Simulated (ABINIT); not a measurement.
## LiO: phonon calculation (part 1 of 2)

LiO (P4/mmm, 2 atoms in the cell), computed with Kohn-Sham DFT of a periodic cell, PBE, JTH PAW PBE v2.0, no spin polarisation (ABINIT 10.8.3).

The structure derives from a Materials Project entry.

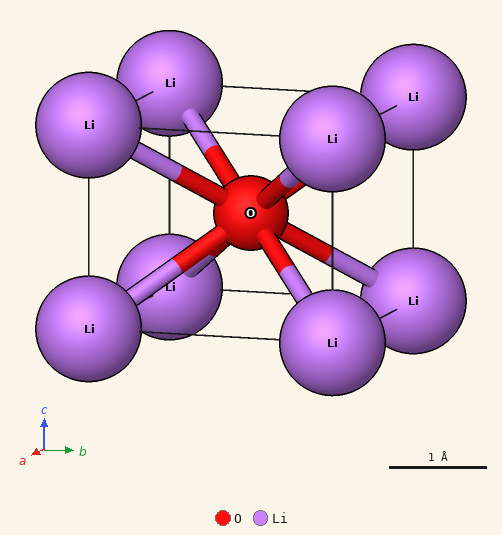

*The structure (ball-and-stick view of the cell of the calculation, seen slightly off an axis).*

The input
```
# Datasets
ndtset 2

# Pseudopotentials
pp_dirpath "./"
pseudos "O.GGA_PBE-JTH.xml, Li.GGA_PBE-JTH.xml"

# Structure
acell 2.65393203 2.65393203 2.13655965 Angstrom
rprim
     1.0000000000     0.0000000000     0.0000000000
     0.0000000000     1.0000000000     0.0000000000
     0.0000000000     0.0000000000     1.0000000000
ntypat 2
znucl 8 3
natom 2
typat 1 2
chkprim 0
chksymtnons 0
tolsym 1.0e-6
xred
            1/2            1/2            1/2
            0.0            0.0            0.0

# Plane-wave basis
ecut 23.0
pawecutdg 45.0
pawxcdev 0
ecutsm 0.5

# k points
ngkpt 12 12 14
nshiftk 1
shiftk 0.5 0.5 0.5

# Exchange and correlation
ixc 11

# Bands and occupations
nband 13
occopt 6
tsmear 0.1 eV

# SCF cycle
nstep 80

# Output
prteig 0
prtebands 0
prtwf 0
prtden 0
prtpot 0

# Dataset 1: ground state
kptopt1 1
tolvrs1 1.0e-11
prtwf1 1
tolwfr1 1.0e-14
nbdbuf1 4
nline1 6

# Dataset 2: response at q = 0 to atomic displacements
rfphon2 1
rfatpol2 1 2
rfdir2 1 1 1
getwfk2 1
kptopt2 2
nqpt2 1
qpt2 0.0 0.0 0.0
tolvrs2 1.0e-8
```

File mrgddb.in
```
merged_DDB
LiO
2
runo_DS1_DDB
runo_DS2_DDB
```

File anaddb.abi
```
ddb_filepath "merged_DDB"
output_file "anaddb.abo"
outdata_prefix "ana"
asr 2
chneut 0
dipdip 0
dieflag 0
enunit 0
eivec 1
nph1l 1
qph1l 0.0 0.0 0.0 1.0
```

Hardware: 1 thread of Intel Xeon (Sapphire Rapids), 64 GiB of memory available, shared host.

Command:
```bash
abinit run.abi > log 2>&1
mrgddb < mrgddb.in > mrgddb.log 2>&1
anaddb anaddb.abi > anaddb.log 2>&1
```

Output
```
.Version 10.8.3 of ABINIT
 DATASET    1 : space group P4/m m m (#123); Bravais tP (primitive tetrag.)
================================================================================
 Values of the parameters that define the memory need for DATASET  1.
     intxc =       0    ionmov =       0      iscf =      17    lmnmax =       9
     lnmax =       5     mgfft =      24  mpssoang =       2    mqgrid =    3001
     natom =       2  nloc_mem =       2    nspden =       1   nspinor =       1
    nsppol =       1      nsym =      16    n1xccc =       1    ntypat =       2
    occopt =       6   xclevel =       2
       mpw =         550          nfft =       10368          nkpt =         147
 PAW method is used; the additional fine FFT grid is defined by:
   mgfftf=        32    nfftf =     27648
================================================================================
================================================================================

 DATASET    2 : space group P4/m m m (#123); Bravais tP (primitive tetrag.)
================================================================================
 Values of the parameters that define the memory need for DATASET  2 (RF).
     intxc =       0      iscf =       7    lmnmax =       9     lnmax =       5
     mgfft =      24  mpssoang =       2    mqgrid =    3001     natom =       2
  nloc_mem =       2    nspden =       1   nspinor =       1    nsppol =       1
      nsym =      16    n1xccc =       1    ntypat =       2    occopt =       6
   xclevel =       2
      nfft =       10368          nkpt =        1008
================================================================================
================================================================================

--------------------------------------------------------------------------------
------------- Echo of variables that govern the present computation ------------
--------------------------------------------------------------------------------
 -outvars: echo values of preprocessed input variables --------
            acell      5.0152046935E+00  5.0152046935E+00  4.0375125902E+00 Bohr
              amu      1.59994000E+01  6.94100000E+00
          chkprim           0
      chksymtnons           0
             ecut      2.30000000E+01 Hartree
           ecutsm      5.00000000E-01 Hartree
           getwfk1          0
           getwfk2          1
             iscf1         17
             iscf2          7
              ixc          11
           jdtset        1    2
                       outvar_i_n : Printing only first  50 k-points.
           kptopt1          1
           kptopt2          2
         kptrlatt       12    0    0      0   12    0      0    0   14
          kptrlen      5.65251763E+01
            natom           2
            nband1         13
            nband2         13
           nbdbuf1          4
           nbdbuf2          2
           ndtset           2
            ngfft          24      24      18
          ngfftdg          32      32      27
             nkpt1        147
             nkpt2       1008
            nline1          6
            nline2          4
             nqpt1          0
             nqpt2          1
            nstep          80
             nsym          16
           ntypat           2
                       prtocc : prtvol=0, do not print more k-points.
                       prtocc : prtvol=0, do not print more k-points.
           occopt           6
        optdriver1          0
        optdriver2          1
        pawecutdg      4.50000000E+01 Hartree
         pawxcdev           0
           prtden           0
        prtebands           0
           prteig           0
            prtwf1          1
            prtwf2          0
           rfphon1          0
           rfphon2          1
           shiftk      5.00000000E-01  5.00000000E-01  5.00000000E-01
          spgroup         123
           tolsym      1.00000000E-06
           tolvrs1     1.00000000E-11
           tolvrs2     1.00000000E-08
           tolwfr1     1.00000000E-14
           tolwfr2     0.00000000E+00
           tsmear      3.67493222E-03 Hartree
            typat      1  2
           useylm           1
                       outvars : Printing only first  50 k-points.
           xangst      1.3269660150E+00  1.3269660150E+00  1.0682798250E+00
                       0.0000000000E+00  0.0000000000E+00  0.0000000000E+00
            xcart      2.5076023467E+00  2.5076023467E+00  2.0187562951E+00
                       0.0000000000E+00  0.0000000000E+00  0.0000000000E+00
             xred      5.0000000000E-01  5.0000000000E-01  5.0000000000E-01
                       0.0000000000E+00  0.0000000000E+00  0.0000000000E+00
            znucl        8.00000    3.00000

================================================================================

 chkinp: Checking input parameters for consistency, jdtset=   1.

 chkinp: Checking input parameters for consistency, jdtset=   2.

================================================================================
== DATASET  1 ==================================================================

--- !DatasetInfo
iteration_state: {dtset: 1, }
dimensions: {natom: 2, nkpt: 147, mband: 13, nsppol: 1, nspinor: 1, nspden: 1, mpw: 550, }
cutoff_energies: {ecut:  23.0, pawecutdg:  45.0, }
electrons: {nelect:   9.00000000E+00, charge:   0.00000000E+00, occopt:   6.00000000E+00, tsmear:   3.67493222E-03, }
meta: {optdriver: 0, ionmov: 0, optcell: 0, iscf: 17, paral_kgb: 0, }
...

 Exchange-correlation functional for the present dataset will be:
  GGA: Perdew-Burke-Ernzerhof functional - ixc=11
  J.P.Perdew, K.Burke, M.Ernzerhof, PRL 77, 3865 (1996)

 Real(R)+Recip(G) space primitive vectors, cartesian coordinates (Bohr,Bohr^-1):
 R(1)=  5.0152047  0.0000000  0.0000000  G(1)=  0.1993937  0.0000000  0.0000000
 R(2)=  0.0000000  5.0152047  0.0000000  G(2)=  0.0000000  0.1993937  0.0000000
 R(3)=  0.0000000  0.0000000  4.0375126  G(3)=  0.0000000  0.0000000  0.2476772
 Unit cell volume ucvol=  1.0155264E+02 bohr^3
 Angles (23,13,12)=  9.00000000E+01  9.00000000E+01  9.00000000E+01 degrees

 Coarse grid specifications (used for wave-functions):

 getcut: wavevector=  0.0000  0.0000  0.0000  ngfft=  24  24  18
         ecut(hartree)=     23.000   => boxcut(ratio)=   2.06505

 Fine grid specifications (used for densities):

 getcut: wavevector=  0.0000  0.0000  0.0000  ngfft=  32  32  27
         ecut(hartree)=     45.000   => boxcut(ratio)=   2.11295

--- Pseudopotential description ------------------------------------------------
- pspini: atom type   1  psp file is ./O.GGA_PBE-JTH.xml
 Pseudopotential format is: paw10
 basis_size (lnmax)=  4 (lmn_size=  8), orbitals=   0   0   1   1
 Spheres core radius: rc_sph= 1.41465230
 Shapefunction is SIN type: shapef(r)=[sin(pi*r/rshp)/(pi*r/rshp)]**2
 Radius for shape functions =  1.20231231
 Compensation charge density is not taken into account in XC energy/potential

- pspini: atom type   2  psp file is ./Li.GGA_PBE-JTH.xml
 Pseudopotential format is: paw10
 basis_size (lnmax)=  5 (lmn_size=  9), orbitals=   0   0   0   1   1
 Spheres core radius: rc_sph= 1.60264751
 Shapefunction is BESSEL type: shapef(r,l)=aa(1,l)*jl(q(1,l)*r)+aa(2,l)*jl(q(2,l)*r)
 Radius for shape functions =  1.30023672
 Compensation charge density is not taken into account in XC energy/potential

   9.28352071E+01                                ecore*ucvol(ha*bohr**3)
--------------------------------------------------------------------------------

================================================================================

--- !BeginCycle
iteration_state: {dtset: 1, }
solver: {iscf: 17, nstep: 80, nline: 6, wfoptalg: 10, }
tolerances: {tolwfr: 1.00E-14, tolvrs: 1.00E-11, }
...

     iter   Etot(hartree)      deltaE(h)  residm     nres2
 ETOT  1  -23.511513752427    -2.351E+01 3.866E+00 6.193E+00
 ETOT  2  -23.669317149209    -1.578E-01 2.390E-04 3.052E-01
 ETOT  3  -23.668142715433     1.174E-03 1.198E-03 2.723E-02
 ETOT  4  -23.668116554756     2.616E-05 9.931E-05 7.105E-03
 ETOT  5  -23.668132141061    -1.559E-05 6.204E-06 9.328E-05
 ETOT  6  -23.668131572787     5.683E-07 1.688E-07 9.693E-06
 ETOT  7  -23.668131562533     1.025E-08 1.719E-09 6.411E-07
 ETOT  8  -23.668131561909     6.232E-10 9.010E-11 2.042E-08
 ETOT  9  -23.668131561885     2.447E-11 1.505E-11 2.930E-09
 ETOT 10  -23.668131561884     1.258E-12 6.772E-13 4.766E-11
 ETOT 11  -23.668131561883     3.872E-13 9.767E-14 2.374E-12
 ETOT 12  -23.668131561883     8.171E-14 9.995E-15 1.636E-13

 At SCF step   12  max residual=  9.99E-15 < tolwfr=  1.00E-14 AND nres2   =  1.64E-13 < tolvrs=  1.00E-11 =>converged.

 Cartesian components of stress tensor (hartree/bohr^3)
  sigma(1 1)= -2.00371568E-05  sigma(3 2)=  0.00000000E+00
  sigma(2 2)= -2.00371568E-05  sigma(3 1)=  0.00000000E+00
  sigma(3 3)=  2.17728147E-05  sigma(2 1)=  0.00000000E+00

--- !ResultsGS
iteration_state: {dtset: 1, }
comment   : Summary of ground state results
lattice_vectors:
- [  5.0152047,   0.0000000,   0.0000000, ]
- [  0.0000000,   5.0152047,   0.0000000, ]
- [  0.0000000,   0.0000000,   4.0375126, ]
lattice_lengths: [   5.01520,    5.01520,    4.03751, ]
lattice_angles: [ 90.000,  90.000,  90.000, ] # degrees, (23, 13, 12)
lattice_volume:   1.0155264E+02
convergence: {deltae:  8.171E-14, res2:  1.636E-13, residm:  9.995E-15, diffor: null, }
etotal    :  -2.36681316E+01
entropy   :   0.00000000E+00
fermie    :   6.50204067E-02
cartesian_stress_tensor: # hartree/bohr^3
- [ -2.00371568E-05,   0.00000000E+00,   0.00000000E+00, ]
- [  0.00000000E+00,  -2.00371568E-05,   0.00000000E+00, ]
- [  0.00000000E+00,   0.00000000E+00,   2.17728147E-05, ]
pressure_GPa:   1.7948E-01
xred      :
- [  5.0000E-01,   5.0000E-01,   5.0000E-01,  O]
- [  0.0000E+00,   0.0000E+00,   0.0000E+00, Li]
cartesian_forces: # hartree/bohr
- [ -0.00000000E+00,  -0.00000000E+00,  -0.00000000E+00, ]
- [ -0.00000000E+00,  -0.00000000E+00,  -0.00000000E+00, ]
force_length_stats: {min:   0.00000000E+00, max:   0.00000000E+00, mean:   0.00000000E+00, }
...

 Integrated electronic density in atomic spheres:
 ------------------------------------------------
 Atom  Sphere_radius  Integrated_density
    1        1.41465          4.40189752
    2        1.60265          2.09709571

================================================================================

 ----iterations are completed or convergence reached----

 Mean square residual over all n,k,spin=   36.383E-16; max=  99.945E-16
 reduced coordinates (array xred) for    2 atoms
       0.500000000000      0.500000000000      0.500000000000
       0.000000000000      0.000000000000      0.000000000000
 rms dE/dt=  0.0000E+00; max dE/dt=  0.0000E+00; dE/dt below (all hartree)
    1       0.000000000000      0.000000000000      0.000000000000
    2       0.000000000000      0.000000000000      0.000000000000

 cartesian coordinates (angstrom) at end:
    1      1.32696601500000     1.32696601500000     1.06827982500000
    2      0.00000000000000     0.00000000000000     0.00000000000000

 cartesian forces (hartree/bohr) at end:
    1     -0.00000000000000    -0.00000000000000    -0.00000000000000
    2     -0.00000000000000    -0.00000000000000    -0.00000000000000
 frms,max,avg= 0.0000000E+00 0.0000000E+00   0.000E+00  0.000E+00  0.000E+00 h/b

 cartesian forces (eV/Angstrom) at end:
    1     -0.00000000000000    -0.00000000000000    -0.00000000000000
    2     -0.00000000000000    -0.00000000000000    -0.00000000000000
 frms,max,avg= 0.0000000E+00 0.0000000E+00   0.000E+00  0.000E+00  0.000E+00 e/A
 length scales=  5.015204693474  5.015204693474  4.037512590165 bohr
              =  2.653932030000  2.653932030000  2.136559650000 angstroms
 Fermi (or HOMO) energy (hartree) =   0.06502   Average Vxc (hartree)=  -0.38526
 Eigenvalues (hartree) for nkpt= 147  k points:
 kpt#   1, nband= 13, wtk=  0.00397, kpt=  0.0417  0.0417  0.0357 (reduced coord)
  -1.54065   -0.60659    0.01789    0.01845    0.13074    0.39040    0.61594    0.76246
   0.78385    0.87561    1.05578    1.26382    1.42972
      occupation numbers for kpt#   1
   2.00000    2.00000    2.00000    2.00000    0.00000    0.00000    0.00000    0.00000
   0.00000    0.00000    0.00000    0.00000    0.00000
 prteigrs : prtvol=0 or 1, do not print more k-points.

--- !EnergyTerms
iteration_state     : {dtset: 1, }
comment             : Components of total free energy in Hartree
kinetic             :  9.07198249998549E+00
hartree             :  4.42505712458324E+00
xc                  : -3.59530468079666E+00
Ewald energy        : -1.67046221224136E+01
psp_core            :  9.14158485073791E-01
local_psp           : -1.48565495266239E+01
PAW spherical_terms : -2.92284861785625E+00
internal            : -2.36681268380479E+01
'-kT*entropy'       : -4.80644169389696E-06
total_energy        : -2.36681316444896E+01
total_energy_eV     : -6.44042671898932E+02
...

--- !EnergyTermsDC
iteration_state     : {dtset: 1, }
comment             : '"Double-counting" decomposition of free energy'
band_energy         : -4.26969847142916E+00
Ewald energy        : -1.67046221224136E+01
psp_core            :  9.14158485073791E-01
xc_dc               : -3.35893682577637E+00
PAW spherical_terms : -2.49027820896147E-01
internal            : -2.36681267554415E+01
'-kT*entropy'       : -4.80644169389696E-06
total_energy_dc     : -2.36681315618832E+01
total_energy_dc_eV  : -6.44042669651096E+02
...

--- !EnergyTermsWithPAWCore
iteration_state     : {dtset: 1, }
comment             : 'Components of total free energy, including PAW core contributions'
Total energy        : -8.27802364925703E+01
Total energy DC     : -8.27802364099639E+01
Total energy (eV)   : -2.25256498873298E+03
Total energy DC (eV): -2.25256498648515E+03
...

 Cartesian components of stress tensor (hartree/bohr^3)
  sigma(1 1)= -2.00371568E-05  sigma(3 2)=  0.00000000E+00
  sigma(2 2)= -2.00371568E-05  sigma(3 1)=  0.00000000E+00
  sigma(3 3)=  2.17728147E-05  sigma(2 1)=  0.00000000E+00

-Cartesian components of stress tensor (GPa)         [Pressure=  1.7948E-01 GPa]
- sigma(1 1)= -5.89513505E-01  sigma(3 2)=  0.00000000E+00
- sigma(2 2)= -5.89513505E-01  sigma(3 1)=  0.00000000E+00
- sigma(3 3)=  6.40578324E-01  sigma(2 1)=  0.00000000E+00

================================================================================
== DATASET  2 ==================================================================
```

The PBE phonon run behind this needed 2.7 min of wall time on one thread of Intel Xeon Platinum 8488C (Sapphire Rapids). The machine was shared with other jobs.
